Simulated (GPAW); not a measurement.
# Core-hole calculation of the F K edge in KF (Pm-3m)

Aim: the near-edge shape at the F K edge of KF (Pm-3m), and what the core hole does to it.

Calculated with GPAW 26.7.0; X-ray absorption from dipole matrix elements to empty bands, plane-wave PAW LDA.

### Step 1. The structure

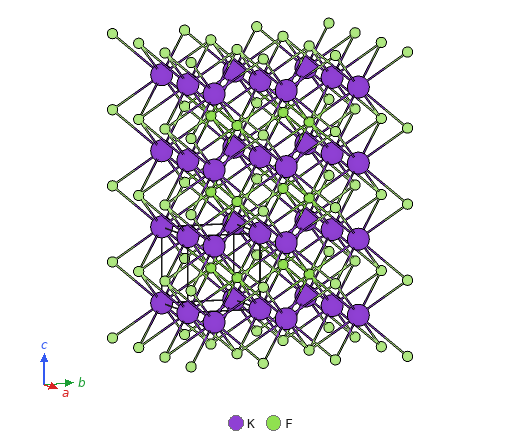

The starting structure, seen slightly off an axis (potassium purple, fluorine green). 2×2×3 cells are drawn. Some periodic images of atoms are drawn too.

Coordinates:

```
K F
1.0
     3.25895    0.00000    0.00000
     0.00000    3.25895    0.00000
     0.00000    0.00000    3.25895
K F
1 1
Direct
  0.00000 0.00000 0.00000
  0.50000 0.50000 0.50000
```

### Step 2. The field without a hole

A plain self-consistent run shows whether there is a gap, which decides the set-up of the core-hole run.

scf.py reads:

```python
import numpy as np
from ase import Atoms
from ase.parallel import parprint, paropen
from gpaw import GPAW, PW, FermiDirac, Mixer, MixerDif, setup_paths
from gpaw.test import gen
setup_paths.insert(0, '.')
gen('F', name='nch1s', xcname='LDA', corehole=(1, 0, 0), write_xml=True)
from gpaw.mpi import world
world.barrier()

atoms = Atoms('KF',
    cell=[[3.258955, 0, 0],
     [0, 3.258955, 0],
     [0, 0, 3.258955]],
    scaled_positions=[[0, 0, 0],
     [0.5, 0.5, 0.5]],
    pbc=True)
atoms.calc = calc = GPAW(legacy_gpaw=True, mode=PW(500, force_complex_dtype=True), xc='LDA', setups={1: 'nch1s'},
    kpts={'size': (8, 8, 8), 'gamma': True}, occupations=FermiDirac(0.05),
    charge=0, mixer=Mixer(0.1, 5, 50), maxiter=150,
    convergence={'density': 0.0001, 'eigenstates': 1e-6}, txt='scf.txt')
energy = atoms.get_potential_energy() + calc.get_reference_energy()
ef = calc.get_fermi_level()
out = dict(energy=energy, fermi=ef, forces=atoms.get_forces().tolist())
parprint(f'all-electron energy {energy:.4f} eV, Fermi level {ef:.4f} eV')
ev = np.array([[calc.get_eigenvalues(k, s) for k in range(len(calc.get_ibz_k_points()))] for s in range(calc.get_number_of_spins())])
out['homo'], out['lumo'], out['counts'] = ev[ev < ef].max(), ev[ev > ef].min(), sorted(set((ev < ef).sum((0, 2)).tolist()))
out['filled'] = (ev[:, 0] < ef).sum(1).tolist()
import json
with paropen('out.json', 'w') as f:
    json.dump(out, f)
```

Command:

```console
$ OMP_NUM_THREADS=1 mpirun -n 4 gpaw python scf.py
```

Numbers of over 12 decimals in the logs are rounded to 6 here.

What it wrote:

```text
Input parameters:
  convergence: {density: 0.0001,
                eigenstates: 1e-06}
  kpts: {gamma: True,
         size: (8, 8, 8)}
  maxiter: 150
  mixer: {backend: pulay,
          beta: 0.1,
          method: separate,
          nmaxold: 5,
          weight: 50}
  mode: {ecut: 500.0,
         force_complex_dtype: True,
         name: pw}
  occupations: {fixmagmom: False,
                name: fermi-dirac,
                width: 0.05}
  setups: {1: nch1s}

Initialize ...

[... PAW data sets ...]

Reference energy: -19039.628774  # eV

Spin-paired calculation

[... convergence settings ...]
Symmetries present (total): 48
  [... symmetry matrices ...]

512 k-points: 8 x 8 x 8 Monkhorst-Pack grid + [1/16,1/16,1/16]
35 k-points in the irreducible part of the Brillouin zone
       k-points in crystal coordinates                weights
   0:     0.00000000    0.00000000    0.00000000          1/512
   1:     0.12500000    0.00000000    0.00000000          6/512
   2:     0.12500000    0.12500000    0.00000000         12/512
   3:     0.12500000    0.12500000    0.12500000          8/512
   4:     0.25000000    0.00000000    0.00000000          6/512
   5:     0.25000000    0.12500000    0.00000000         24/512
   6:     0.25000000    0.12500000    0.12500000         24/512
   7:     0.25000000    0.25000000    0.00000000         12/512
   8:     0.25000000    0.25000000    0.12500000         24/512
   9:     0.25000000    0.25000000    0.25000000          8/512
          ...
  34:     0.50000000    0.50000000    0.50000000          1/512

Wave functions: Plane wave expansion
  Cutoff energy: 500.000 eV
  Number of coefficients (min, max): 868, 912
  Pulay-stress correction: 0.000000 eV/Ang^3 (de/decut=0.000000)
  Using FFTW library
  Wavefunction extrapolation:
    Improved wavefunction reuse through dual PAW basis

Occupation numbers: Fermi-Dirac:
  width: 0.0500  # eV

Eigensolver
   Davidson(niter=2)

Densities:
  Coarse grid: 18*18*18 grid
  Fine grid: 36*36*36 grid
  Total Charge: 0.000000

Density mixing:
  Method: separate
  Backend: pulay
  Linear mixing parameter: 0.1
  old densities: 5
  Width of damping distribution: 1.1
  Damping of long wavelength oscillations: 50

[... Hamiltonian set-up ...]
Number of atoms: 2
Number of atomic orbitals: 9
Number of bands in calculation: 9
Number of valence electrons: 16
Bands to converge: occupied

... initialized

Initializing position-dependent things.

Density initialized from atomic densities
Creating initial wave functions:
  9 bands from LCAO basis set

Positions:
   0 K      0.000000    0.000000    0.000000    ( 0.0000,  0.0000,  0.0000)
   1 F      1.629477    1.629477    1.629477    ( 0.0000,  0.0000,  0.0000)

Unit cell:
           periodic     x           y           z      points  spacing
  1. axis:    yes    3.258955    0.000000    0.000000    18     0.1811
  2. axis:    yes    0.000000    3.258955    0.000000    18     0.1811
  3. axis:    yes    0.000000    0.000000    3.258955    18     0.1811

  Lengths:   3.258955   3.258955   3.258955
  Angles:   90.000000  90.000000  90.000000

Effective grid spacing dv^(1/3) = 0.1811

iter:   1    -9.617687
iter:   2    -9.312808   -1.03  -1.30
iter:   3    -8.981478   -0.66  -1.37
iter:   4    -8.934205   -1.38  -1.50
iter:   5    -8.925331   -1.99  -1.68
iter:   6    -8.969886   -1.18  -2.27
iter:   7    -8.926124   -2.39  -1.98
iter:   8    -8.922014   -2.83  -2.28
iter:   9    -8.927154c  -3.21  -2.44
iter:  10    -8.926160c  -5.19  -2.31
iter:  11    -8.934460   -1.38  -2.32
iter:  12    -8.933156   -2.71  -2.27
iter:  13    -8.929722c  -4.11  -2.25
iter:  14    -8.923631   -2.98  -2.30
iter:  15    -8.919136   -2.42  -2.47
iter:  16    -8.920658c  -2.32  -3.05
iter:  17    -8.919308c  -3.87  -2.69
iter:  18    -8.919127c  -3.44  -3.08
iter:  19    -8.919116c  -5.42  -3.69
iter:  20    -8.919114c  -6.15c -3.94
iter:  21    -8.919114c  -6.05c -4.13c

Converged after 21 iterations.

Dipole moment: (-0.000000, 0.000000, -0.000000) |e|*Ang

Energy contributions relative to reference atoms: (reference = -19039.628774)

Kinetic:         +1.410464
Potential:       -0.670808
External:        +0.000000
XC:              -9.210249
Entropy (-ST):   -0.000000
Local:           -0.448521
SIC:             +0.000000
--------------------------
Free energy:     -8.919114
Extrapolated:    -8.919114

Showing only first 2 kpts
 Kpt  Band  Eigenvalues  Occupancy
  0     6      0.16958    2.00000
  0     7      0.16958    2.00000
  0     8      6.13961    0.00000

  1     6      0.15459    2.00000
  1     7      0.15459    2.00000
  1     8      6.56167    0.00000

Fermi level: 2.03816

Gap: 5.913 eV
Transition (v -> c):
  (s=0, k=30, n=7, [0.50, 0.50, 0.00]) -> (s=0, k=0, n=8, [0.00, 0.00, 0.00])
Direct/indirect transitions are different
Direct gap: 5.970 eV
Transition at: (s=0, k=0, n=7, [0.00, 0.00, 0.00])

Forces in eV/Ang:
  0 K     0.00000    0.00000   -0.00000
  1 F    -0.00000   -0.00000    0.00000
Scalar-relativistic atomic LDA calculation for F (Fluorine, Z=9)
Core hole in 1s state (1s occupation: 2.0)
300 radial gridpoints.
|------------------------------------------------|
|------------------------------------------------|
[... the atom generator's iteration count ...]

Energy contributions:
-------------------------
Kinetic:      +98.924702
XC:            -9.628727
Potential:   -188.480882
-------------------------
Total:        -99.184907

state      eigenvalue         ekin         rmax
-----------------------------------------------
1s^2.0 :   -24.213779    36.855229        0.115
2s^2.0 :    -1.089490     4.159703        0.767
2p^5.0 :    -0.415007     3.378968        0.703
-----------------------------------------------
(units: Bohr and Hartree)

Generating PAW setup
Kinetic energy of the core from tauc = 73.784289
Cutoffs:
rc(s)=1.200
rc(p)=1.200
rc(d)=1.200
rc(vbar)=1.080
rc(comp)=1.200
rc(nct)=1.200

Kinetic energy of the core states: 73.710458
Charge: 0.0
Core electrons: 2.0
Valence electrons: 7.0
Pseudo-core charge: 0.000387
Shape function alpha=6.944
Pseudo-electron charge 6.013308
state    eigenvalue         norm
--------------------------------
2s(2) :    -1.089490     1.062936
*s    :    -0.089490
2p(5) :    -0.415007     0.777410
*p    :     0.584993
*d    :     0.000000
--------------------------------

Diagonalizing with gridspacing h=0.050

state   all-electron     PAW
-------------------------------
2s:      -1.089490    -1.091166
2p:      -0.415007    -0.417133
*d:                    0.051257
*f:                    0.077758
-------------------------------
all-electron energy -19048.5479 eV, Fermi level 2.0382 eV
```

Elapsed: 4.7 s, on 4 MPI ranks of AMD EPYC 9R14 (Zen 4), shared host; peak memory 0.16 GiB.

The mesh shows a gap of 5.91 eV, so the hole is first treated in a charged cell, without the excited electron.

### Step 3. Spectrum without a core hole, F atom 2

This cheap baseline ignores the attraction of the hole: it shows the absorber's empty states as they are in the ground state. The data set with a hole of occupation 0 only carries the core orbital.

The absorber has 8 K at 2.82 Å (cubic, site symmetry m-3m).

xas.py reads:

```python
import numpy as np
from ase import Atoms
from ase.parallel import parprint, paropen
from gpaw import GPAW, PW, FermiDirac, Mixer, MixerDif, setup_paths
from gpaw.test import gen
setup_paths.insert(0, '.')
gen('F', name='nch1s', xcname='LDA', corehole=(1, 0, 0), write_xml=True)
from gpaw.mpi import world
world.barrier()

atoms = Atoms('KF',
    cell=[[3.258955, 0, 0],
     [0, 3.258955, 0],
     [0, 0, 3.258955]],
    scaled_positions=[[0, 0, 0],
     [0.5, 0.5, 0.5]],
    pbc=True)
atoms.calc = calc = GPAW(legacy_gpaw=True, mode=PW(500, force_complex_dtype=True), xc='LDA', setups={1: 'nch1s'},
    kpts={'size': (8, 8, 8), 'gamma': True}, occupations=FermiDirac(0.02),
    charge=0, mixer=Mixer(0.1, 5, 50), maxiter=150,
    convergence={'density': 0.0001, 'eigenstates': 1e-6}, txt='scf.txt')
energy = atoms.get_potential_energy() + calc.get_reference_energy()
ef = calc.get_fermi_level()
out = dict(energy=energy, fermi=ef, forces=atoms.get_forces().tolist())
parprint(f'all-electron energy {energy:.4f} eV, Fermi level {ef:.4f} eV')
ev = np.array([[calc.get_eigenvalues(k, s) for k in range(len(calc.get_ibz_k_points()))] for s in range(calc.get_number_of_spins())])
out['homo'], out['lumo'], out['counts'] = ev[ev < ef].max(), ev[ev > ef].min(), sorted(set((ev < ef).sum((0, 2)).tolist()))
out['filled'] = (ev[:, 0] < ef).sum(1).tolist()

from ase.units import Ha
from gpaw.xas import dipole_matrix_elements
nb = int(calc.get_number_of_electrons() / 2) + 24
top = nb
nscf = calc.fixed_density(kpts={'size': (7, 7, 7), 'gamma': True},
    convergence={'eigenstates': 1.0}, txt='nscf.txt')
nscf.diagonalize_full_hamiltonian(nbands=nb)
cell = atoms.cell.array
ops = [cell.T @ U.T @ np.linalg.inv(cell.T) for U in nscf.wfs.kd.symmetry.op_scc]
filled = [8]  # bands filled in the ground state, by spin
E = np.arange(-25, 34, 0.1)
fwhm = np.interp(E, [4, 25], [0.9, 3.5])
Y, X, zero, highest = 0, 0, 1e9, 1e9
for spin in range(nscf.get_number_of_spins()):
    wfs = nscf.wfs
    mine = wfs.bd.get_slice()  # this rank's bands
    A = dipole_matrix_elements(wfs.setups[1])
    eps = np.zeros((wfs.kd.nibzkpts, nb))
    d = np.zeros((3, A.shape[1], wfs.kd.nibzkpts, nb), complex)
    for kpt in wfs.kpt_u:
        if kpt.s == spin and 1 in kpt.P_ani:
            eps[kpt.k, mine] = kpt.eps_n * Ha
            d[:, :, kpt.k, mine] = (kpt.weight * wfs.nspins / 2) ** 0.5 * np.inner(A, kpt.P_ani[1])
    world.sum(eps)
    world.sum(d)
    T = np.einsum('amkn,bmkn->abkn', d, d.conj()).real
    T = sum(np.einsum('ai,ijkn,bj->abkn', R, T, R) for R in ops) / len(ops)
    empty = np.ones_like(eps, bool) & (np.arange(nb) >= filled[spin])
    zero, highest = min(zero, eps[empty].min()), min(highest, eps[:, top - 1].min())
    lines = [(eps, T, empty)] if spin == 0 else lines + [(eps, T, empty)]
for eps, T, empty in lines:
    f = np.einsum('aakn->akn', T).reshape(3, -1)
    x = eps.ravel() - zero
    w = np.interp(x, E, fwhm) / 2.35482
    g = np.exp(-0.5 * ((E[:, None] - x) / w) ** 2) / (w * (2 * np.pi) ** 0.5)
    Y = Y + (f * empty.ravel()) @ g.T
    X = X + (f * ~empty.ravel()) @ g.T
out.update(E=E.round(2).tolist(), xas=Y.tolist(), xes=X.tolist(), zero=zero, valid=highest - zero, nk=len(eps), nb=nb)
for i in range(0, len(E), 10):
    parprint(f'{E[i]:7.2f}', *(f'{v:10.3e}' for v in Y[:, i]))
import json
with paropen('out.json', 'w') as f:
    json.dump(out, f)
```

Command:

```console
$ OMP_NUM_THREADS=1 mpirun -n 4 gpaw python xas.py
```

What it wrote:

```text
Input parameters:
  convergence: {density: 0.0001,
                eigenstates: 1e-06}
  kpts: {gamma: True,
         size: (8, 8, 8)}
  maxiter: 150
  mixer: {backend: pulay,
          beta: 0.1,
          method: separate,
          nmaxold: 5,
          weight: 50}
  mode: {ecut: 500.0,
         force_complex_dtype: True,
         name: pw}
  occupations: {fixmagmom: False,
                name: fermi-dirac,
[...]
*p    :     0.584993
*d    :     0.000000
--------------------------------

Diagonalizing with gridspacing h=0.050

state   all-electron     PAW
-------------------------------
2s:      -1.089490    -1.091166
2p:      -0.415007    -0.417133
*d:                    0.051257
*f:                    0.077758
-------------------------------
all-electron energy -19048.5479 eV, Fermi level 2.0382 eV
[...]
32.00  2.493e-05  2.493e-05  2.493e-05
  33.00  2.553e-05  2.553e-05  2.553e-05
[key lines of the parts left out:]
Converged after 21 iterations.
Dipole moment: (-0.000000, -0.000000, -0.000000) |e|*Ang
Free energy:     -8.919114
Fermi level: 2.03816
```

It took 8.1 s on 4 MPI ranks; peak memory 0.25 GiB.

The F K spectrum, F atom 2, no core hole (energy from the lowest empty level; intensity scaled to a mean of 1 over the first 20 eV):

| E (eV) | intensity |
| --- | --- |
| -2.0 | 0.00 |
| -0.5 | 0.00 |
| 1.0 | 0.13 |
| 2.5 | 1.00 |
| 4.0 | 1.89 |
| 5.5 | 2.86 |
| 7.0 | 1.80 |
| 8.5 | 0.30 |
| 10.0 | 0.57 |
| 11.5 | 0.76 |
| 13.0 | 0.75 |
| 14.5 | 0.72 |
| 16.0 | 0.72 |
| 17.5 | 0.64 |
| 19.0 | 0.80 |
| 20.5 | 1.46 |
| 22.0 | 1.82 |
| 23.5 | 1.28 |
| 25.0 | 0.91 |
| 26.5 | 0.91 |
| 28.0 | 0.79 |
| 29.5 | 0.60 |
| 31.0 | 0.55 |

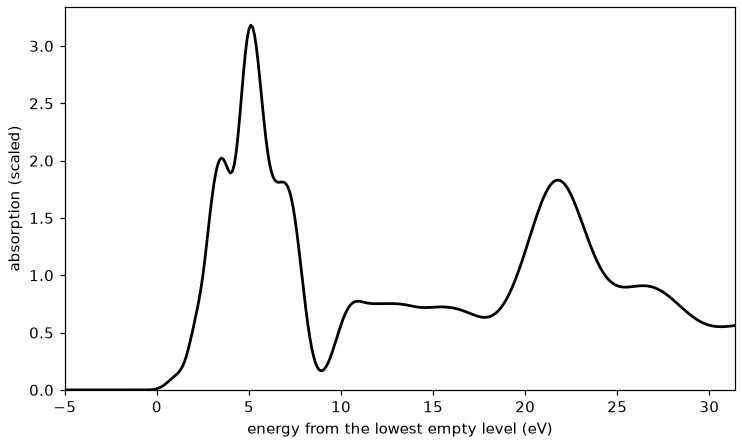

The F K edge, F atom 2, no core hole: main maxima at 3.5, 5.1 and 21.8 eV.

Main maxima below 24 eV (height): 3.5 eV (2.02), 5.1 eV (3.18), 10.9 eV (0.77) and 21.8 eV (1.83). A K edge sees empty p states on the absorber.

The same matrix elements for filled bands give the F K emission of F atom 2 (ground-state approximation; energy from the lowest empty level, largest value 1):

```
E (eV)  emission
 -24.0      0.00
 -22.5      0.00
 -21.0      0.00
 -19.5      0.00
 -18.0      0.00
 -16.5      0.00
 -15.0      0.00
 -13.5      0.00
 -12.0      0.00
 -10.5      0.00
  -9.0      0.00
  -7.5      0.10
  -6.0      0.76
  -4.5      0.00
  -3.0      0.00
  -1.5      0.00
   0.0      0.00
   1.5      0.00
   3.0      0.00
```

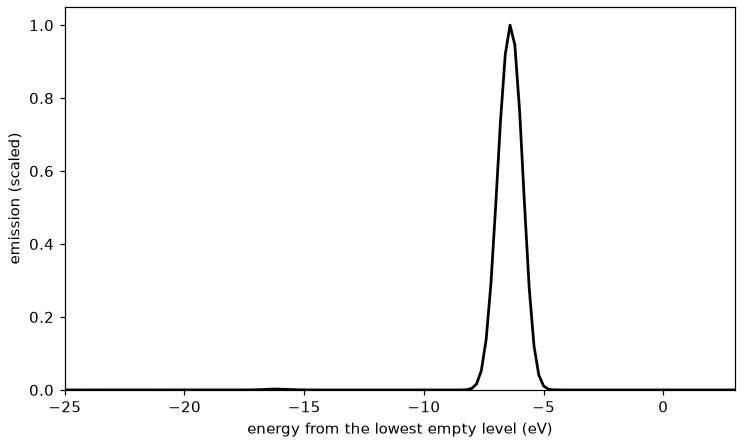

X-ray emission from the filled bands.

Emission maxima: -6.4 eV (1.00).

### Step 4. Supercell without a hole, the energy reference

The photon energy needs a difference of total energies, so the cell and mesh of the coming hole run are first run without a hole.

Edit scf.py of step 2 so:

```diff
@@ -10,11 +10,17 @@
 
-atoms = Atoms('KF',
-    cell=[[3.258955, 0, 0],
-     [0, 3.258955, 0],
-     [0, 0, 3.258955]],
+atoms = Atoms('K4F4',
+    cell=[[3.258955, 3.258955, 3.258955],
+     [-3.258955, 3.258955, -3.258955],
+     [-3.258955, -3.258955, 3.258955]],
     scaled_positions=[[0, 0, 0],
-     [0.5, 0.5, 0.5]],
+     [0, 0.5, 0.5],
+     [0.5, 0, 0.5],
+     [0.5, 0.5, 0],
+     [0.5, 0, 0],
+     [0.5, 0.5, 0.5],
+     [0, 0, 0.5],
+     [0, 0.5, 0]],
     pbc=True)
-atoms.calc = calc = GPAW(legacy_gpaw=True, mode=PW(500, force_complex_dtype=True), xc='LDA', setups={1: 'nch1s'},
-    kpts={'size': (8, 8, 8), 'gamma': True}, occupations=FermiDirac(0.05),
+atoms.calc = calc = GPAW(legacy_gpaw=True, mode=PW(500, force_complex_dtype=True), xc='LDA', setups={4: 'nch1s'},
+    kpts={'size': (4, 4, 4), 'gamma': True}, occupations=FermiDirac(0.02),
     charge=0, mixer=Mixer(0.1, 5, 50), maxiter=150,
```

Command:

```console
$ OMP_NUM_THREADS=1 mpirun -n 4 gpaw python scf.py
```

What it wrote:

```text
Input parameters:
  convergence: {density: 0.0001,
                eigenstates: 1e-06}
  kpts: {gamma: True,
         size: (4, 4, 4)}
  maxiter: 150
  mixer: {backend: pulay,
          beta: 0.1,
          method: separate,
          nmaxold: 5,
          weight: 50}
  mode: {ecut: 500.0,
         force_complex_dtype: True,
         name: pw}
  occupations: {fixmagmom: False,
                name: fermi-dirac,
[...]
--------------------------------
2s(2) :    -1.089490     1.062936
*s    :    -0.089490
2p(5) :    -0.415007     0.777410
*p    :     0.584993
*d    :     0.000000
--------------------------------

Diagonalizing with gridspacing h=0.050

state   all-electron     PAW
-------------------------------
2s:      -1.089490    -1.091166
2p:      -0.415007    -0.417133
*d:                    0.051257
*f:                    0.077758
-------------------------------
all-electron energy -76194.1927 eV, Fermi level 2.0387 eV
[key lines of the parts left out:]
Converged after 23 iterations.
Dipole moment: (0.000000, -0.000000, -0.000000) |e|*Ang
Free energy:    -35.677552
Fermi level: 2.03875
```

Elapsed: 13 s, on 4 MPI ranks; peak memory 0.23 GiB.

Reference energy: -76194.193 eV with the cores included.

(Continued in part 2 of 3.)

[Banner, clock and machine lines of the logs are left out without a mark of their own.]

[Logs are printed without paths, hosts, clocks, repeated set-up lines and the standing remarks that a program may print on its own settings, such as how far it seeks lower states.]

[Hosts, paths, dates, database ids (printed as entryN), source tags and the programs' standing remarks are cut or masked in the printed files.]

[Lists of maxima count a maximum above −3 eV only where it reaches 4 % of the highest in the window and stands out from its surroundings by 2 % of it (1.5 % where it reaches 55 %); shoulders and weaker maxima are passed over, and of the rest the first, up to two pre-edge ones and the few strongest are named.]
